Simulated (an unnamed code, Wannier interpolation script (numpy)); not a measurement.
# Strain and the Hall conductivities of ZrC

Aim: follow the Hall conductivities of ZrC as the cell is strained.

Program: the unnamed code. Level of theory: PBE, plane waves, spinors with spin–orbit coupling; Wannier interpolation. Results are calculated unless marked as measured.

The database entry behind the starting cell differs from later determinations by our own check (an axis about 0.7 % long against later determinations), so it need not match the best structure at ambient conditions.

### 1. The starting structure

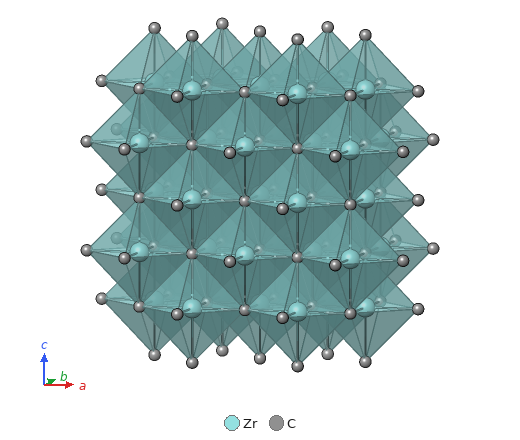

The starting structure, seen slightly off an axis (zirconium light teal, carbon grey). 2×1×2 cells are drawn. This picture shows the conventional cell, with its axes. Some periodic images of atoms are drawn too.

Structure file:

```cif
data_structure
_symmetry_space_group_name_H-M 'Fm-3m'
_symmetry_Int_Tables_number 225
_cell_length_a 4.7300
_cell_length_b 4.7300
_cell_length_c 4.7300
_cell_angle_alpha 90.000
_cell_angle_beta 90.000
_cell_angle_gamma 90.000
_cell_volume 105.82
loop_
_atom_site_label
_atom_site_type_symbol
_atom_site_symmetry_multiplicity
_atom_site_Wyckoff_symbol
_atom_site_fract_x
_atom_site_fract_y
_atom_site_fract_z
_atom_site_occupancy
Zr1 Zr 4 b 0.50000 0.00000 0.00000 1
C1 C 4 a 0.00000 0.00000 0.00000 1
```

The cell is taken from the Crystallography Open Database. 

### 2. Self-consistent run, the unnamed code

Without spin–orbit coupling the spin Hall conductivity of a non-magnetic crystal vanishes, so the run uses two-component states. It also sets the energy scale for the windows of the Wannier step. A path through the zone is solved too, as a test for the model.

The input, input.yaml:

```yaml
crystal:
  lattice:
    - [0.0, 2.365, 2.365]
    - [2.365, 0.0, 2.365]
    - [2.365, 2.365, 0.0]
  atoms:
    - { symbol: Zr, position: [0.5, 0.5, 0.5] }
    - { symbol: C, position: [0.0, 0.0, 0.0] }
kpoints:
  mp_grid: { grid: [8, 8, 8] }
  band_path:
    path:
      - [0.0, 0.0, 0.0]
      - [0.5, 0.0, 0.5]
      - [0.625, 0.25, 0.625]
      - [0.375, 0.375, 0.75]
      - [0.0, 0.0, 0.0]
      - [0.5, 0.5, 0.5]
    npoints: 15
scf:
  occupations: { method: fermi_dirac, width: 0.05 }
  n_extra_bands: 20
  max_iter: 120
hamiltonian:
  xc: pbe
magnetization:
  noncollinear: true
  spin_orbit: true
output:
  write_bands: true
  eigenvalues: true
checkpoint:
  write: ck
```

Started as:

```console
$ dft run input.yaml --threads 2 --pin off --max-ram 5120MiB --backend cpu --events-out ev --progress --plain --runs-dir out
```

Numbers of over 12 decimals in the logs are rounded to 6 here.

The program printed:

```text
scf.n_extra_bands = 20 over 16 filled bands (N_el = 16.0): the run solves 36 bands
Engine: dft, aarch64-unknown-linux-gnu
Pseudopotentials: kind: paw_fr
Pseudopotential: Zr, paw_fr, valence charge 12, recommended cutoff 420 eV (normal), Zr.paw#standard-fr
Pseudopotential: C, paw_fr, valence charge 4, recommended cutoff 420 eV (normal), C.paw#standard-fr
Functional definition: PBE
[...]
k-point 0: bands = [... 12 lower, 15.5020, 15.5020, 15.5020, 15.5020, 15.6143, 15.6143, 15.6143, 15.6143, ... 16 higher]
  k-point 1: bands = [... 12 lower, 14.1774, 14.1774, 14.1842, 14.1842, 16.1279, 16.1279, 16.1302, 16.1302, ... 16 higher]
  k-point 2: bands = [... 12 lower, 12.8248, 12.8248, 12.8390, 12.8390, 17.0679, 17.0679, 17.0729, 17.0729, ... 16 higher]
  k-point 28: bands = [... 12 lower, 12.1476, 12.1476, 12.2901, 12.2901, 17.7755, 17.7755, 17.7921, 17.7921, ... 16 higher]
[key lines of the parts left out:]
SCF converged after 7 iterations
Magnetization: |M| = 0.0000 μB,  M = (+0.0000, +0.0000, +0.0000) μB
Free energy (F): -4437.346541 eV
Fermi energy:    14.507655 eV
```

Elapsed: 5.8 s, on 2 threads of Arm Neoverse V1, shared host; peak memory 0.41 GiB; 11 s of CPU time.

This step gave:

| Property | Result |
| --- | --- |
| Fermi energy | 14.51 eV |

The run, held to time reversal, converged; its Fermi energy lies at 14.51 eV on this program's zero.

### 3. The Wannier set

The dense sums are done on a tight-binding model made from this coarse mesh. The frozen window covers the Fermi energy, where the model has to be best; the outer window reaches high to give the trial orbitals states to project on.

Trial orbitals: Zr 5s, Zr 5p, Zr 4d, C 2s and C 2p (26 spinor functions). The windows are counted from the Fermi energy of the run before: outer to 44.5 eV above it, frozen to 3.0 eV.

input.yaml, the sections that differ from step 2:

```yaml
kpoints:
  mp_grid: { grid: [8, 8, 8] }
checkpoint:
  read: ck
output:
  wannier:
    kmesh: [5, 5, 5]
    projections:
      - { species: Zr, l: s, shell: 5 }
      - { species: Zr, l: p, shell: 5 }
      - { species: Zr, l: d, shell: 4 }
      - { species: C, l: s, shell: 2 }
      - { species: C, l: p, shell: 2 }
    seedname: w
    disentanglement: { window: [3.16, 58.99], frozen_window: [3.16, 17.51] }
# crystal, scf, hamiltonian, magnetization: as in step 2
```

The program printed:

```text
Zr: the file doesn't list 5p, so it is added from the neutral free atom; the dataset's partial waves leave at most 3.6e-4 of an orbital's norm unspanned inside its sphere
[...]
Crystal: 2 atoms, lattice volume = 26.456 Å³
Basis set: ecut = 420 eV, 531 PW (Γ)
Bands: 36, of which v1, the nominal top of the filled ones, is band 16 counted from 1 (15 counted from 0)
[...]
k-point 0: bands = [... 12 lower, 15.5020, 15.5020, 15.5020, 15.5020, 15.6143, 15.6143, 15.6143, 15.6143, ... 16 higher]
  k-point 1: bands = [... 12 lower, 14.1774, 14.1774, 14.1842, 14.1842, 16.1279, 16.1279, 16.1302, 16.1302, ... 16 higher]
  k-point 2: bands = [... 12 lower, 12.8248, 12.8248, 12.8390, 12.8390, 17.0679, 17.0679, 17.0729, 17.0729, ... 16 higher]
  k-point 28: bands = [... 12 lower, 12.1476, 12.1476, 12.2901, 12.2901, 17.7755, 17.7755, 17.7921, 17.7921, ... 16 higher]
[key lines of the parts left out:]
SCF converged after 3 iterations
Magnetization: |M| = 0.0000 μB,  M = (+0.0000, +0.0000, +0.0000) μB
Free energy (F): -4437.346541 eV
Fermi energy:    14.507661 eV
```

Elapsed: 15 s, on 2 threads; peak memory 0.73 GiB.

The run wrote the overlaps, projections and energies for the next step.

### 4. Berry-phase sums

Now the model is summed over the zone. Several meshes show the convergence; the finer ones use the symmetry of the state to skip equivalent points.

A script picks the subspace from the projections, lowers the spread by a short descent, and takes spin and orbital operators from the orthonormalised projections. Pairs of states closer than 0.02 eV are damped in the spin and orbital sums (the key broadening serves the optics alone). Meshes are rounded to multiples of the Wannier mesh, and the results are averaged over the point group, which imposes its zeros and equalities. The tops of the windows are set anew from the energies on the Wannier mesh. 

The input, berry.in:

```
seed = w
model = projections
fermi_energy = 14.50766
temperature = 300
threads = 2
electrons = 8
meshes = 30 30 30  60 60 60  90 90 90
reduce_mesh = true
outer_window = 3.16 56.73
frozen_window = 3.16 17.51
subspace_iterations = 15
spread_steps = 150
start = atomic
broadening = 0.1
bands_file = bands.tsv
path = 0 0 0  0.5 0 0.5  0.625 0.25 0.625  0.375 0.375 0.75  0 0 0  0.5 0.5 0.5
check_window = 1.5
```

Started as:

```console
$ python berry.py berry.in
```

The program printed:

```text
Wannier interpolation of Berry-phase quantities

 bands 70, functions 26, k-points 125 (5 5 5), neighbours 8
 states in the outer window: 54 to 60; frozen: 8 to 18
 subspace: Omega_I = 20.9986 A^2 after 15 iterations; least singular value of the projections 6.42e-02; spread descent 18 steps; share on the trial orbitals 0.9862
 total spread 34.8695 A^2
   n      centre (A)                     spread (A^2)
   1    2.3650    2.3650    2.3650     2.0201
   2    2.3650    2.3650    2.3650     2.0201
   3    2.3650    2.3650    2.3650     2.1351
   4    2.3650    2.3650    2.3650     2.1351
   5    2.3650    2.3650    2.3650     2.1351
   6    2.3650    2.3650    2.3650     2.1351
[...]
sums are averaged over 96 operations of the point group (48 with time reversal)
 Fermi level of the model for 8 electrons at 300 K: 14.5730 eV (+65 meV from the typed one)

 bands on the path within 1.5 eV of the Fermi level: miss against the run's own, r.m.s. 17.6 meV, largest 91 meV (528 levels)
 model ready after 10 s

 anomalous Hall conductivity at the Fermi level (S/cm)
   mesh            T = 0: yz          zx          xy    |  T: yz          zx          xy       seconds   points summed
   30   30   30          0.0         0.0         0.0  |         0.0         0.0         0.0      17.4     27000
   60   60   60          0.0         0.0         0.0  |         0.0         0.0         0.0       5.9      9000
   90   90   90          0.0         0.0         0.0  |         0.0         0.0         0.0      15.5     24375
 mesh 30 30 30: spin Hall z:xy x:yz y:zx    -367.7    -367.7    -367.7; orbital     581.3     581.3     581.3; Nernst   0.000   0.000   0.000
 mesh 60 60 60: spin Hall z:xy x:yz y:zx    -368.3    -368.3    -368.3; orbital     576.2     576.2     576.2; Nernst   0.000   0.000   0.000
 mesh 90 90 90: spin Hall z:xy x:yz y:zx    -368.8    -368.8    -368.8; orbital     580.1     580.1     580.1; Nernst   0.000   0.000   0.000
 largest part removed by the averaging on the shifted mesh 30 30 30 (noise of model and mesh): ahc 0, shc 3, ohc 46

 at the Fermi level, T = 300 K: states below 8.000, density of states 0.268 /eV a cell
[...]
plasma energies xx yy zz (eV):    3.090    3.090    3.090
[...]
spin Hall conductivity ((hbar/e) S/cm); rows current, columns field
   x         0.0        0.0        0.0
             0.0        0.0     -368.8
             0.0      368.8        0.0
   y         0.0        0.0      368.8
             0.0        0.0        0.0
          -368.8        0.0        0.0
   z         0.0     -368.8        0.0
           368.8        0.0        0.0
             0.0        0.0        0.0
 orbital (atom-centred) Hall conductivity ((hbar/e) S/cm); rows current, columns field
   x         0.0        0.0        0.0
             0.0        0.0      580.1
             0.0     -580.1        0.0
   y         0.0        0.0     -580.1
             0.0        0.0        0.0
           580.1        0.0        0.0
   z         0.0      580.1        0.0
          -580.1        0.0        0.0
             0.0        0.0        0.0
[...]
done after 49 s
```

Wall time 49 s (2 threads); peak memory 0.43 GiB; 90 s of CPU time.

Counting electrons on the dense mesh moves the Fermi energy by +65 meV from the typed one; the mesh and smearing of the self-consistent run and the miss of the model all enter. All sums of the script use the moved value.

The model follows the run's bands within 1.5 eV of the Fermi energy to 18 meV r.m.s. and 91 meV at worst, inside the 50 and 400 meV that were set as limits.

On the meshes from coarse to fine the spin Hall component z:xy at 300 K reads -368, -368 and -369 (hbar/e) S/cm. The last step changes it by under 1 %, so at the Fermi energy the sum has settled for this model.

T = 300 K, mesh [90, 90, 90]. The spin Hall conductivity, z:xy = x:yz = y:zx by shift of the Fermi energy, zero at the neutral filling:

```csv
shift of the Fermi energy (eV),"spin Hall conductivity, z:xy = x:yz = y:zx ((hbar/e) S/cm)"
-1.50,20
-1.25,14.7
-1.00,0.8
-0.75,-31.8
-0.50,-156
-0.25,-469
0.00,-369
0.25,-89.1
0.50,-44.1
0.75,-27.6
1.00,-33.1
1.25,15.1
1.50,-22.2
```

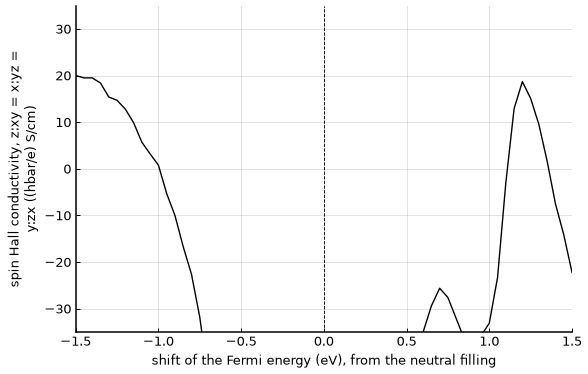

Spin Hall conductivity, z:xy = x:yz = y:zx against shift of the Fermi energy.

### 5. SCF on spinors, the unnamed code

The cell is changed (volume strain -0.030, counted from the unstrained cell), and the chain is run anew.

The cell differs from the one that the last finished run ended in (a 3.345 → 3.311 Å, b 3.345 → 3.311 Å, c 3.345 → 3.311 Å).

input.yaml, the sections that differ from step 3:

```yaml
crystal:
  lattice:
    - [0.0, 2.34110948, 2.34110948]
    - [2.34110948, 0.0, 2.34110948]
    - [2.34110948, 2.34110948, 0.0]
  atoms:
    - { symbol: Zr, position: [0.5, 0.5, 0.5] }
    - { symbol: C, position: [0.0, 0.0, 0.0] }
kpoints:
  mp_grid: { grid: [8, 8, 8] }
  band_path:
    path:
      - [0.0, 0.0, 0.0]
      - [0.5, 0.0, 0.5]
      - [0.625, 0.25, 0.625]
      - [0.375, 0.375, 0.75]
      - [0.0, 0.0, 0.0]
      - [0.5, 0.5, 0.5]
    npoints: 15
output:
  write_bands: true
  eigenvalues: true
checkpoint:
  write: ck
# scf, hamiltonian, magnetization: as in step 3
```

Started as:

```console
$ dft run input.yaml --threads 2 --pin off --max-ram 5120MiB --backend cpu --events-out ev --progress --plain --runs-dir out
```

The program printed:

```text
[...]
Crystal: 2 atoms, lattice volume = 25.662 Å³
Basis set: ecut = 420 eV, 531 PW (Γ)
Bands: 36, of which v1, the nominal top of the filled ones, is band 16 counted from 1 (15 counted from 0)
Symmetry: 48 space group operations + 48 with time reversal
[...]
k-points: 29 of 512
Projection manifold: j_resolved (fully-relativistic pseudo-atomic orbitals)
[...]
k-point 0: bands = [... 12 lower, 16.0211, 16.0211, 16.0211, 16.0211, 16.1369, 16.1369, 16.1369, 16.1369, ... 16 higher]
  k-point 1: bands = [... 12 lower, 14.6616, 14.6616, 14.6676, 14.6676, 16.6685, 16.6685, 16.6712, 16.6712, ... 16 higher]
  k-point 2: bands = [... 12 lower, 13.2689, 13.2689, 13.2827, 13.2827, 17.6481, 17.6481, 17.6528, 17.6528, ... 16 higher]
  k-point 28: bands = [... 12 lower, 12.6401, 12.6401, 12.7906, 12.7906, 18.3755, 18.3755, 18.3902, 18.3902, ... 16 higher]
[key lines of the parts left out:]
SCF converged after 7 iterations
Magnetization: |M| = 0.0000 μB,  M = (+0.0000, +0.0000, +0.0000) μB
Free energy (F): -4437.344751 eV
Fermi energy:    15.021364 eV
```

It took 5.7 s on 2 threads; peak memory 0.41 GiB.

Numbers from this step:

```yaml
fermi_energy: 15.02 eV
```

The run, held to time reversal, converged; its Fermi energy lies at 15.02 eV on this program's zero.

### 6. Overlaps and projections

The Wannier step is made anew for this run.

Trial orbitals: Zr 5s, Zr 5p, Zr 4d, C 2s and C 2p (26 spinor functions). The windows are counted from the Fermi energy of the run before: outer to 45.4 eV above it, frozen to 3.0 eV.

input.yaml, the sections that differ from step 5:

```yaml
kpoints:
  mp_grid: { grid: [8, 8, 8] }
checkpoint:
  read: ck
output:
  wannier:
    kmesh: [5, 5, 5]
    projections:
      - { species: Zr, l: s, shell: 5 }
      - { species: Zr, l: p, shell: 5 }
      - { species: Zr, l: d, shell: 4 }
      - { species: C, l: s, shell: 2 }
      - { species: C, l: p, shell: 2 }
    seedname: w
    disentanglement: { window: [3.56, 60.41], frozen_window: [3.56, 18.02] }
# crystal, scf, hamiltonian, magnetization: as in step 5
```

The program printed:

```text
[...]
Crystal: 2 atoms, lattice volume = 25.662 Å³
Basis set: ecut = 420 eV, 531 PW (Γ)
Bands: 36, of which v1, the nominal top of the filled ones, is band 16 counted from 1 (15 counted from 0)
Symmetry: 48 space group operations + 48 with time reversal
[...]
k-points: 29 of 512
Projection manifold: j_resolved (fully-relativistic pseudo-atomic orbitals)
[...]
k-point 0: bands = [... 12 lower, 16.0212, 16.0212, 16.0212, 16.0212, 16.1369, 16.1369, 16.1369, 16.1369, ... 16 higher]
  k-point 1: bands = [... 12 lower, 14.6616, 14.6616, 14.6676, 14.6676, 16.6685, 16.6685, 16.6712, 16.6712, ... 16 higher]
  k-point 2: bands = [... 12 lower, 13.2689, 13.2689, 13.2827, 13.2827, 17.6481, 17.6481, 17.6528, 17.6528, ... 16 higher]
  k-point 28: bands = [... 12 lower, 12.6401, 12.6401, 12.7906, 12.7906, 18.3755, 18.3755, 18.3902, 18.3902, ... 16 higher]
[key lines of the parts left out:]
SCF converged after 2 iterations
Magnetization: |M| = 0.0000 μB,  M = (+0.0000, +0.0000, +0.0000) μB
Free energy (F): -4437.344751 eV
Fermi energy:    15.021391 eV
```

Run time: 15 s. Hardware: 2 threads; peak memory 0.73 GiB; 26 s of CPU time.

The run wrote the overlaps, projections and energies for the next step.

### 7. Sums over the zone

The script again builds its own model from the overlaps and sums it.

The input, berry.in:

```
seed = w
model = projections
fermi_energy = 15.02136
temperature = 300
threads = 2
electrons = 8
meshes = 30 30 30  60 60 60  95 95 95
reduce_mesh = true
outer_window = 3.56 58.12
frozen_window = 3.56 18.02
subspace_iterations = 15
spread_steps = 150
start = atomic
broadening = 0.1
bands_file = bands.tsv
path = 0 0 0  0.5 0 0.5  0.625 0.25 0.625  0.375 0.375 0.75  0 0 0  0.5 0.5 0.5
check_window = 1.5
```

Started as:

```console
$ python berry.py berry.in
```

The program printed:

```text
Wannier interpolation of Berry-phase quantities

 bands 70, functions 26, k-points 125 (5 5 5), neighbours 8
 states in the outer window: 54 to 60; frozen: 8 to 18
 subspace: Omega_I = 20.8367 A^2 after 15 iterations; least singular value of the projections 6.06e-02; spread descent 18 steps; share on the trial orbitals 0.9860
 total spread 34.4965 A^2
   n      centre (A)                     spread (A^2)
   1    2.3411    2.3411    2.3411     1.9947
   2    2.3411    2.3411    2.3411     1.9947
   3    2.3411    2.3411    2.3411     2.1051
   4    2.3411    2.3411    2.3411     2.1051
   5    2.3411    2.3411    2.3411     2.1051
   6    2.3411    2.3411    2.3411     2.1051
[...]
sums are averaged over 96 operations of the point group (48 with time reversal)
 Fermi level of the model for 8 electrons at 300 K: 15.0845 eV (+63 meV from the typed one)

 bands on the path within 1.5 eV of the Fermi level: miss against the run's own, r.m.s. 18.6 meV, largest 96 meV (524 levels)
 model ready after 10 s

 anomalous Hall conductivity at the Fermi level (S/cm)
   mesh            T = 0: yz          zx          xy    |  T: yz          zx          xy       seconds   points summed
   30   30   30          0.0         0.0         0.0  |         0.0         0.0         0.0      17.3     27000
   60   60   60          0.0         0.0         0.0  |         0.0         0.0         0.0       6.0      9000
   95   95   95          0.0         0.0         0.0  |         0.0         0.0         0.0      18.0     27500
 mesh 30 30 30: spin Hall z:xy x:yz y:zx    -392.8    -392.8    -392.8; orbital     652.2     652.2     652.2; Nernst   0.000   0.000   0.000
 mesh 60 60 60: spin Hall z:xy x:yz y:zx    -393.9    -393.9    -393.9; orbital     642.0     642.0     642.0; Nernst   0.000   0.000   0.000
 mesh 95 95 95: spin Hall z:xy x:yz y:zx    -393.9    -393.9    -393.9; orbital     646.7     646.7     646.7; Nernst   0.000   0.000   0.000
 largest part removed by the averaging on the shifted mesh 30 30 30 (noise of model and mesh): ahc 0, shc 3, ohc 50

 at the Fermi level, T = 300 K: states below 8.000, density of states 0.263 /eV a cell
[...]
plasma energies xx yy zz (eV):    3.111    3.111    3.111
[...]
spin Hall conductivity ((hbar/e) S/cm); rows current, columns field
   x         0.0        0.0        0.0
             0.0        0.0     -393.9
             0.0      393.9        0.0
   y         0.0        0.0      393.9
             0.0        0.0        0.0
          -393.9        0.0        0.0
   z         0.0     -393.9        0.0
           393.9        0.0        0.0
             0.0        0.0        0.0
 orbital (atom-centred) Hall conductivity ((hbar/e) S/cm); rows current, columns field
   x         0.0        0.0        0.0
             0.0        0.0      646.7
             0.0     -646.7        0.0
   y         0.0        0.0     -646.7
             0.0        0.0        0.0
           646.7        0.0        0.0
   z         0.0      646.7        0.0
          -646.7        0.0        0.0
             0.0        0.0        0.0
[...]
done after 51 s
```

Wall time 51 s (2 threads); peak memory 0.43 GiB; 95 s of CPU time.

Counting electrons on the dense mesh moves the Fermi energy by +63 meV from the typed one; the mesh and smearing of the self-consistent run and the miss of the model all enter. All sums of the script use the moved value.

The model follows the run's bands within 1.5 eV of the Fermi energy to 19 meV r.m.s. and 96 meV at worst, inside the 50 and 400 meV that were set as limits.

On the meshes from coarse to fine the spin Hall component z:xy at 300 K reads -393, -394 and -394 (hbar/e) S/cm. The last step changes it by under 1 %, so at the Fermi energy the sum has settled for this model.

(Part 1 of 2 ends here.)

[Logs and program files are shortened in this print: banners, set-up blocks, solver, clock and traceback lines can be left out without a mark of their own.]

[Logs are printed without paths, hosts, clocks, repeated set-up lines and the standing remarks that a program may print on its own settings, such as how far it seeks lower states.]

[Hosts, paths, dates, database ids (printed as entryN), source tags and the programs' standing remarks are cut or masked in the printed files.]

[Where a cell is said to come from a database of computed structures, the database is the Materials Project.]

[Lattice constants of own cells that a recipe calls measured were typed without a cited source.]
